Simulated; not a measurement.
# CeAg: which magnetic order is lowest, part 2 of 2

A self-consistent run ends on one state, which hangs on the start. Several orders of CeAg are therefore started and their energies compared.

Plane-wave spin-polarised DFT; first run at PBE with U = 6 eV on Ce f; each input names its own settings.

So far, largest site moment (μB): step 2 (run 1 (ferro +)) 1.12.

In doubt: a part-filled 4f shell, where there is one, can sit in one of many states (steps 3, 4, 5, 6), so energies may not be the lowest and differences between runs may mislead; couplings from runs with rigid moments are approximate, which bears on exchange couplings and what follows from them; derivatives with an open 4f shell can jump between states (in some of the runs), which bears on exchange couplings and what follows from them.

### 3. Start 2: antiferro q=(1/2,1/2,1/2) +−

Level of this step: PBE with U = 6 eV on Ce f; plane-wave spin-polarised DFT, collinear, default PAW files, self-consistent single point.

Wavevectors q are in fractions of the reciprocal vectors of the first cell as typed.

Opposed moments come next; the k mesh has the same density, so that energies compare.

This order needs a doubled cell of 4 atoms.

File input.yaml:

```yaml
crystal:
  lattice:
    - [7.478, 0.0, 0.0]
    - [3.739, 3.739, 0.0]
    - [3.739, 0.0, 3.811]
  atoms:
    - { symbol: Ce, position: [0.75, 0.5, 0.5], spin: 1.0 }
    - { symbol: Ce, position: [0.25, 0.5, 0.5], spin: -1.0 }
    - { symbol: Ag, position: [0.0, 0.0, 0.0] }
    - { symbol: Ag, position: [0.5, 0.0, 0.0] }
magnetization:
  spin_polarized: true
kpoints:
  mp_grid: { grid: [5, 10, 10] }
hamiltonian:
  xc: pbe
  hubbard: { sites: [{ species: Ce, l: f, u_eff: 6.0 }] }
scf:
  occupations: { method: fermi_dirac, width: 0.15 }
  lower_state_search: "off"
checkpoint:
  write: ground.run
  compress: false
  write_wavefunctions: false
  write_every: 100000
```

Command:

```bash
$ dft run input.yaml --threads 2 --pin off --max-ram 5120MiB --backend cpu --events-out ev --progress --plain --runs-dir out
```

Numbers of over 12 decimals in the logs are rounded to 6 here.

Output:

```text
[...]
Crystal: 4 atoms, lattice volume = 106.556 Å³
Basis set: ecut = 420 eV, 2093 PW (Γ)
Bands: 39, of which v1, the nominal top of the filled ones, is band 31 counted from 1 (30 counted from 0)
Symmetry: 16 space group operations
[...]
k-points: 63 of 500
[...]
Starting moments: Σ|m| = 2 μB on 2 of 4 sites
Starting magnetic order: antiferromagnet; a translation exchanges its spin sublattices: spin-degenerate at every k-point
[...]
SCF iter   1: F=—  HF=-28339.347511 eV  |F-HF|=—  |Δ(HF+E_count)|=         —  Δρ=1.05e-1 (↑1.05e-1 ↓1.05e-1)  dr2=3.21e1  dr2_m=3.37e-1  M=0.000 μB ∫|m|=0.444 μB  β_m=0.30  ethr=3.10e-3  ⟨swp⟩=7.7  Hψ=12229  notcnv=0
[...]
SCF iter  30: F=-28329.324930 eV  HF=-28329.324930 eV  |F-HF|=1.01e-9  |Δ(HF+E_count)|=   2.90e-8  Δρ=5.67e-7 (↑5.67e-7 ↓5.67e-7)  dr2=1.27e-9  dr2_m=3.44e-11  M=0.000 μB ∫|m|=2.453 μB  ethr=1.61e-10  ⟨swp⟩=13.7  Hψ=15188  notcnv=0
SCF 1, on 39 bands, converged in 30 iterations: F = -28329.324930 eV; the run's SCF on all bands comes behind
[...]
SCF converged after 30 iterations
Magnetization: 0.0000 μB (31.0000 up, 31.0000 down)
Absolute magnetization: 2.4474 μB (∫|ρ↑−ρ↓|, with the PAW one-centre terms)
[...]
Per-site moments (μB) at R_I (Å): [(1.173610, 1.344332), (-1.173610, 1.344332), (5.971749977410798e-16, 1.344332), (-5.9717499774108e-16, 1.344332)]
Free energy (F): -28329.324930 eV
[...]
Internal energy: -28328.683504 eV  (E = F + TS)
E sigma→0 (E₀):  -28329.004217 eV
Entropy (-TS):   -0.641426 eV (-160.357 meV/atom)
Fermi energy:    13.678335 eV
[...]
--- Band table (eV; the first three rows and the last of 126) ---
  k-point 0 ↑: bands = [... 27 lower, 11.9792, 12.0740, 12.0740, 13.5893, 13.5893, 13.9392, 14.0174, 14.7100, ... 4 higher]
  k-point 1 ↑: bands = [... 27 lower, 11.8028, 12.2575, 12.2575, 13.5974, 13.5974, 13.9119, 14.0646, 15.1444, ... 4 higher]
  k-point 2 ↑: bands = [... 27 lower, 11.5142, 12.7632, 12.7632, 13.6321, 13.6321, 13.8382, 14.0555, 16.0967, ... 4 higher]
  k-point 62 ↓: bands = [... 27 lower, 11.2975, 13.1320, 13.4742, 13.5592, 13.7347, 13.7458, 14.4424, 15.2787, ... 4 higher]
Bands: 50, of which v1, the nominal top of the filled ones, is band 31 counted from 1 (30 counted from 0)
[...]
SCF iter   2: F=-28329.324930 eV  HF=-28329.324930 eV  |F-HF|=1.35e-10  |Δ(HF+E_count)|=   1.00e-6  Δρ=5.13e-7 (↑5.13e-7 ↓5.13e-7)  dr2=5.32e-10  dr2_m=7.06e-11  M=0.000 μB ∫|m|=2.453 μB  ethr=2.05e-12  ⟨swp⟩=8.3  Hψ=12253  notcnv=0
SCF 2 converged in 2 iterations: F = -28329.324930 eV  dr2 = 5.32e-10
SCF converged after 32 iterations (30 of them on 39 bands)
Magnetization: 0.0000 μB (31.0000 up, 31.0000 down)
Absolute magnetization: 2.4474 μB (∫|ρ↑−ρ↓|, with the PAW one-centre terms)
[...]
Per-site moments (μB) at R_I (Å): [(1.173603, 1.344332), (-1.173603, 1.344332), (5.825558010343965e-16, 1.344332), (-5.825558010343971e-16, 1.344332)]
Free energy (F): -28329.324930 eV
[...]
Internal energy: -28328.683502 eV  (E = F + TS)
E sigma→0 (E₀):  -28329.004216 eV
Entropy (-TS):   -0.641428 eV (-160.357 meV/atom)
Fermi energy:    13.678338 eV
[...]
--- Band table (eV; the first three rows and the last of 126) ---
  k-point 0 ↑: bands = [... 27 lower, 11.9792, 12.0740, 12.0740, 13.5893, 13.5893, 13.9392, 14.0174, 14.7100, ... 15 higher]
  k-point 1 ↑: bands = [... 27 lower, 11.8028, 12.2575, 12.2575, 13.5974, 13.5974, 13.9119, 14.0646, 15.1444, ... 15 higher]
  k-point 2 ↑: bands = [... 27 lower, 11.5142, 12.7632, 12.7632, 13.6321, 13.6321, 13.8382, 14.0555, 16.0967, ... 15 higher]
  k-point 62 ↓: bands = [... 27 lower, 11.2975, 13.1320, 13.4742, 13.5592, 13.7347, 13.7458, 14.4424, 15.2787, ... 15 higher]
Occupation matrices written to <dir>
```

Run time: 39 s. Hardware: 2 threads of Arm Neoverse V2, shared host; peak memory 0.81 GiB.

Site moment by atom:

```
atom  site moment (μB)
 Ce1              1.17
 Ce2             -1.17
 Ag3              0.00
 Ag4              0.00
```

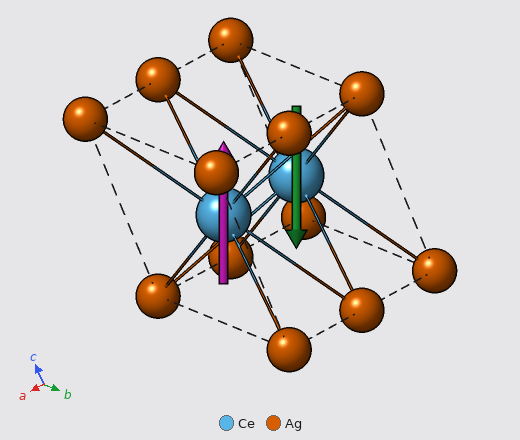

Site moment as arrows, the longest 1.17 μB. Up and down stand for the sign. Arrows give size and sign along the axis of quantisation, drawn up and down the page. The two directions have two colours. Bonds to atoms that aren't drawn are left out. Some periodic images of atoms are drawn too.

The run ends antiferromagnetic, with moments up to 1.17 μB, 551 meV an atom above the first run in free energy.

### 4. Run 3 (antiferro q=(1/2,1/2,0) +−)

A self-consistent run from these starting moments shows which magnetic state they lead to.

The cell is doubled to 4 atoms to hold this order.

This run holds the same structure in another cell (c 5.339 → 3.811 Å, α 60.3 → 90.0°, β 45.5 → 90.0°).

input.yaml, the sections that differ from step 3:

```yaml
crystal:
  lattice:
    - [7.478, 0.0, 0.0]
    - [3.739, 3.739, 0.0]
    - [0.0, 0.0, 3.811]
  atoms:
    - { symbol: Ce, position: [0.0, 0.5, 0.5], spin: 1.0 }
    - { symbol: Ce, position: [0.5, 0.5, 0.5], spin: -1.0 }
    - { symbol: Ag, position: [0.0, 0.0, 0.0] }
    - { symbol: Ag, position: [0.5, 0.0, 0.0] }
# magnetization, kpoints, hamiltonian, scf, checkpoint: as in step 3
```

Output:

```text
[...]
Crystal: 4 atoms, lattice volume = 106.556 Å³
Basis set: ecut = 420 eV, 2069 PW (Γ)
Bands: 39, of which v1, the nominal top of the filled ones, is band 31 counted from 1 (30 counted from 0)
Symmetry: 16 space group operations
[...]
k-points: 72 of 500
[...]
Starting moments: Σ|m| = 2 μB on 2 of 4 sites
[...]
k-point 1 ↑: bands = [... 27 lower, 11.1982, 13.4670, 13.4670, 13.9105, 14.0392, 14.6086, 14.6086, 15.0372, ... 15 higher]
  k-point 2 ↑: bands = [... 27 lower, 11.3083, 13.3409, 13.3409, 13.8289, 13.8289, 13.8368, 14.0471, 15.7068, ... 15 higher]
  k-point 71 ↓: bands = [... 27 lower, 11.3077, 13.1274, 13.1407, 13.6122, 13.6519, 13.6865, 13.8486, 15.3931, ... 15 higher]
Occupation matrices written to <dir>
[key lines of the parts left out:]
SCF converged after 32 iterations (28 of them on 39 bands)
Magnetization: 0.0000 μB (31.0000 up, 31.0000 down)
Free energy (F): -28329.340423 eV
Fermi energy:    13.675455 eV
```

The job ended after 45 s (2 threads; peak memory 0.85 GiB).

Site moment by atom:

```csv
atom,site moment (μB)
Ce1,1.22
Ce2,-1.22
Ag3,0.00
Ag4,0.00
```

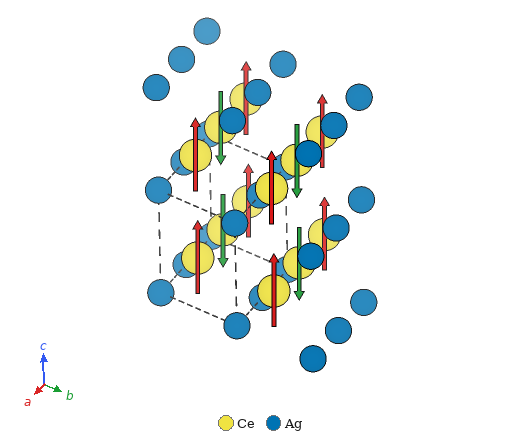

Site moment as arrows, the longest 1.22 μB. Up and down stand for the sign. Arrows give size and sign along the axis of quantisation, drawn up and down the page. The two directions have two colours. 1×2×2 cells are drawn. Some periodic images of atoms are drawn too.

The run ends antiferromagnetic, with moments up to 1.22 μB, 547 meV an atom above the first run in free energy.

### 5. Run 4 (antiferro q=(0,1/2,1/2) +−)

This order needs a doubled cell of 4 atoms.

This run holds the same structure in another cell (a 7.478 → 3.739 Å, b 5.288 → 7.478 Å, c 3.811 → 5.339 Å, α 90.0 → 45.5°, γ 45.0 → 90.0°).

input.yaml, the sections that differ from step 4:

```yaml
crystal:
  lattice:
    - [3.739, 0.0, 0.0]
    - [0.0, 7.478, 0.0]
    - [0.0, 3.739, 3.811]
  atoms:
    - { symbol: Ce, position: [0.5, 0.0, 0.5], spin: 1.0 }
    - { symbol: Ce, position: [0.5, 0.5, 0.5], spin: -1.0 }
    - { symbol: Ag, position: [0.0, 0.0, 0.0] }
    - { symbol: Ag, position: [0.0, 0.5, 0.0] }
kpoints:
  mp_grid: { grid: [10, 5, 10] }
# magnetization, hamiltonian, scf, checkpoint: as in step 4
```

Output:

```text
[...]
Crystal: 4 atoms, lattice volume = 106.556 Å³
Basis set: ecut = 420 eV, 2061 PW (Γ)
Bands: 39, of which v1, the nominal top of the filled ones, is band 31 counted from 1 (30 counted from 0)
Symmetry: 8 space group operations
[...]
k-points: 108 of 500
[...]
Starting moments: Σ|m| = 2 μB on 2 of 4 sites
[...]
k-point 1 ↑: bands = [... 27 lower, 10.6645, 11.0923, 13.7263, 13.8284, 14.1793, 15.0686, 15.1668, 16.0513, ... 15 higher]
  k-point 2 ↑: bands = [... 27 lower, 10.6967, 11.2142, 13.0606, 13.7474, 13.9474, 14.8676, 15.0838, 15.9512, ... 15 higher]
  k-point 107 ↓: bands = [... 27 lower, 11.2669, 11.3880, 13.1276, 13.4545, 13.5490, 14.8023, 15.2566, 15.3341, ... 15 higher]
Occupation matrices written to <dir>
[key lines of the parts left out:]
SCF converged after 26 iterations (23 of them on 39 bands)
Magnetization: 0.0000 μB (31.0000 up, 31.0000 down)
Free energy (F): -28331.529575 eV
Fermi energy:    13.686738 eV
```

Wall time 59 s (2 threads); peak memory 1.1 GiB.

The run ends antiferromagnetic, with moments up to 1.06 μB, 0.171 meV an atom above the first run in free energy.

### 6. Order 5, typed as antiferro q=(0,0,1/2) +−

The cell is doubled to 4 atoms to hold this order.

This run holds the same structure in another cell (b 7.478 → 3.739 Å, c 5.339 → 7.622 Å, α 45.5 → 90.0°).

input.yaml, the sections that differ from step 5:

```yaml
crystal:
  lattice:
    - [3.739, 0.0, 0.0]
    - [0.0, 3.739, 0.0]
    - [0.0, 0.0, 7.622]
  atoms:
    - { symbol: Ce, position: [0.5, 0.5, 0.25], spin: 1.0 }
    - { symbol: Ce, position: [0.5, 0.5, 0.75], spin: -1.0 }
    - { symbol: Ag, position: [0.0, 0.0, 0.0] }
    - { symbol: Ag, position: [0.0, 0.0, 0.5] }
kpoints:
  mp_grid: { grid: [10, 10, 5] }
# magnetization, hamiltonian, scf, checkpoint: as in step 5
```

Output:

```text
[...]
Crystal: 4 atoms, lattice volume = 106.556 Å³
Basis set: ecut = 420 eV, 2057 PW (Γ)
Bands: 39, of which v1, the nominal top of the filled ones, is band 31 counted from 1 (30 counted from 0)
Symmetry: 16 space group operations
[...]
k-points: 63 of 500
[...]
Starting moments: Σ|m| = 2 μB on 2 of 4 sites
[...]
k-point 1 ↑: bands = [... 27 lower, 10.5186, 12.6616, 13.4595, 13.6715, 13.6715, 14.0765, 14.1858, 15.4088, ... 15 higher]
  k-point 2 ↑: bands = [... 27 lower, 9.6469, 13.4820, 13.5703, 13.6542, 13.6542, 14.0914, 14.1713, 15.8909, ... 15 higher]
  k-point 62 ↓: bands = [... 27 lower, 11.5272, 12.7596, 12.7596, 13.3496, 13.3496, 13.7913, 13.7913, 15.6649, ... 15 higher]
Occupation matrices written to <dir>
[key lines of the parts left out:]
SCF converged after 32 iterations (30 of them on 39 bands)
Magnetization: 0.0000 μB (31.0000 up, 31.0000 down)
Free energy (F): -28329.372430 eV
Fermi energy:    13.653299 eV
```

Elapsed: 39 s, on 2 threads; peak memory 0.78 GiB; 76 s of CPU time.

The run ends antiferromagnetic, with moments up to 1.27 μB, 539 meV an atom above the first run in free energy.

### 7. Ranking

Lowest of the starts tried; no proof of the ground state. Ranking, by row:

```
                 typed order        final state  order kept  energy over the lowest (meV an atom)  energy (meV a magnetic atom)  largest moment (μB)  net moment (μB a cell)  atoms
                     ferro +      ferromagnetic         yes                                     0                             0                1.119                    1.32      2
  antiferro q=(0,1/2,1/2) +-  antiferromagnetic         yes                                 0.171                         0.343                1.063                       0      4
    antiferro q=(0,0,1/2) +-  antiferromagnetic         yes                                 539.5                          1079                 1.27                       0      4
  antiferro q=(1/2,1/2,0) +-  antiferromagnetic         yes                                 547.5                          1095                1.224                       0      4
antiferro q=(1/2,1/2,1/2) +-  antiferromagnetic         yes                                 551.3                          1103                1.174                       0      4
```

### 8. Against a Heisenberg model

Couplings from a run on the lowest state (rigid moments), the nearest shells, then any above a tenth of the largest J:

```csv
pair,distance (Å),mean J (meV),range within the shell (meV)
Ce–Ce,3.74,1.49,0
Ce–Ce,3.81,2.95,0
Ce–Ce,5.29,0.106,0
Ce–Ce,5.34,0.0326,0
Ce–Ce,6.52,0.0422,0
Ce–Ce,7.48,0.0160,0
Ce–Ce,7.62,-0.0133,0
Ce–Ce,8.36,-0.00367,0
```

With E = −Σ J e·e over ordered pairs, summed pair by pair out to 11.82 Å, the orders cost (meV a magnetic atom):

```csv
typed order,self-consistent,from the couplings
ferro +,0.0,0.0
"antiferro q=(0,1/2,1/2) +-",0.3,18.3
"antiferro q=(0,0,1/2) +-",1078.9,12.5
"antiferro q=(1/2,1/2,0) +-",1094.9,11.9
"antiferro q=(1/2,1/2,1/2) +-",1102.7,24.2
```

### 9. Results

```json
{"lowest state found": "ferromagnetic (typed ferro +)", "largest site moment in that state": "1.12 μB", "net moment a cell in that state": "1.32 μB", "next state": "antiferromagnetic, 0.343 meV a magnetic atom higher"}
```

In words: Of the runs that finished, the ferromagnetic state from the start «ferro +» lies lowest, with moments up to 1.12 μB, 0.34 meV a magnetic atom below the next, an antiferromagnetic state. The two lowest states lie so close that the mesh, the functional or spin–orbit coupling could swap them. The couplings rank the orders otherwise than the self-consistent runs; why was not tested. These are free energies at a smearing of 0.15 eV; extrapolated to zero width the step to the next state is 1.88 meV a magnetic atom.

To bear in mind: Only free energies at a smearing of 0.15 eV are compared; with states at the Fermi level the differences shift at zero width. Only 5 distinct end states were reached, which is no proof of the ground state: further patterns and wavevectors are not in the ranking. The cell is a database entry; whether it is the phase that this substance takes at low temperature was not checked, so the results belong to this structure alone. The program's own search for lower states was off in the run that this rests on. Compounds of Ce, Sm and Yb can be of mixed valence; a U then imposes a local moment that the real crystal need not have. The orders lie much further apart than the couplings allow: they ended in unlike orbital states under U, so the ranking is not one of magnetic orders alone and the state may not be the lowest. Open f shells have many stationary orbital fillings and no spin–orbit coupling acts here, so the state need not be the lowest and spin-only moments miss the orbital part.

[Logs and program files are shortened in this print: banners, set-up blocks, solver, clock and traceback lines can be left out without a mark of their own.]

[Logs are printed without paths, hosts, clocks, repeated set-up lines and the standing remarks that a program may print on its own settings, such as how far it seeks lower states.]

[Hosts, paths, dates, database ids (printed as entryN), source tags and the programs' standing remarks are cut or masked in the printed files.]

[Where a cell is said to come from a database of computed structures, the database is the Materials Project.]
